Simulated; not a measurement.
# Formation energy of V_O in CaO

An O vacancy (V_O) in CaO (Fm3̄m), in a supercell of 54 atoms. The energies are r²SCAN results of an electronic-structure code. Zero on the horizontal axis is the valence edge.

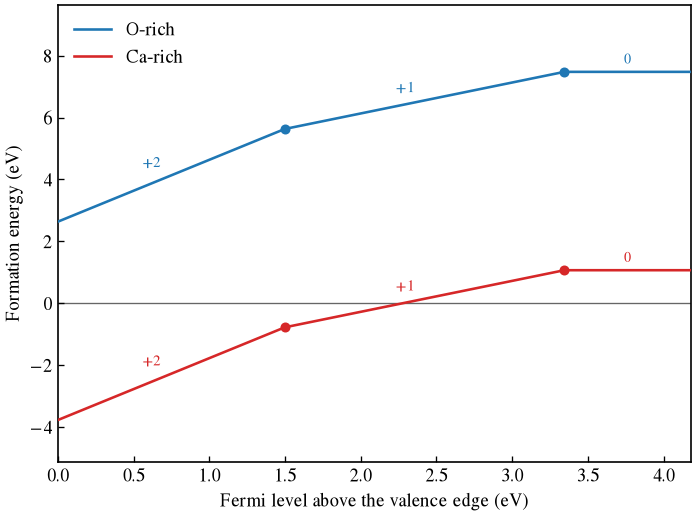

From the valence edge to the conduction edge the lowest charge state goes +2 → +1 → 0. The transition levels are ε(+2/+1) = 1.50 eV and ε(+1/0) = 3.34 eV, counted from the valence edge. Going from O-rich to Ca-rich conditions lowers all formation energies by 6.41 eV and leaves the transition levels where they are. Under Ca-rich conditions the energy falls below zero for some positions of the Fermi level, where the crystal would take up the defect by itself. Each limit is set by that element alone; where another compound of these elements is stable, the true range is narrower. Charge states from +2 to −1 were run. In charge state −1 carriers would sit in a band of the host, so it is left out. The corrections for finite cell size reach 0.43 eV. The gap is 4.18 eV in r²SCAN, as a rule still less than the measured one.

Values given without a source come from calculations.

Wall times in the study that this comes from, which may hold more runs than are used here, all on 4 threads of Arm Neoverse V2, shared host:

| run | level | formula | atoms | charge | k-mesh | cutoff | runs | wall time |
| --- | --- | --- | --- | --- | --- | --- | --- | --- |
| relaxation of atoms | r2SCAN, spin-polarised | Ca27O26 | 53 | -1 | 1×1×1 | 500 eV | 1 | 3.7 min |
| relaxation of atoms | r2SCAN | Ca27O26 | 53 | 0 | 1×1×1 | 500 eV | 1 | 1.7 min |
| relaxation of atoms | r2SCAN, spin-polarised | Ca27O26 | 53 | +1 | 1×1×1 | 500 eV | 1 | 2.6 min |
| relaxation of atoms | r2SCAN | Ca27O26 | 53 | +2 | 1×1×1 | 500 eV | 1 | 74 s |
| SCF and bands | r2SCAN | CaO | 2 | 0 | 3×3×3 | 500 eV | 1 | 0.92 s |
| SCF and fields at the nuclei, from a saved state | r2SCAN, spin-polarised | Ca27O26 | 53 | -1 | 2×2×2 | 500 eV | 1 | 4.3 min |
| SCF, from a saved state | r2SCAN | Ca27O26 | 53 | 0 | 2×2×2 | 500 eV | 4 | 97 s to 2.2 min each |
| SCF and fields at the nuclei, from a saved state | r2SCAN, spin-polarised | Ca27O26 | 53 | +1 | 2×2×2 | 500 eV | 1 | 4 min |
| SCF, from a saved state | r2SCAN | Ca27O26 | 53 | +2 | 2×2×2 | 500 eV | 1 | 98 s |
| SCF and bands | r2SCAN | CaO | 2 | 0 | 6×6×6 | 500 eV | 1 | 1.1 s |
| place-levels (post-processing) | r2SCAN | Ca27O26 | 53 | 0 | – | – | 1 | 0.4 s |

Each time is that of one step. Some steps read the files of earlier runs, which need not all be listed here.
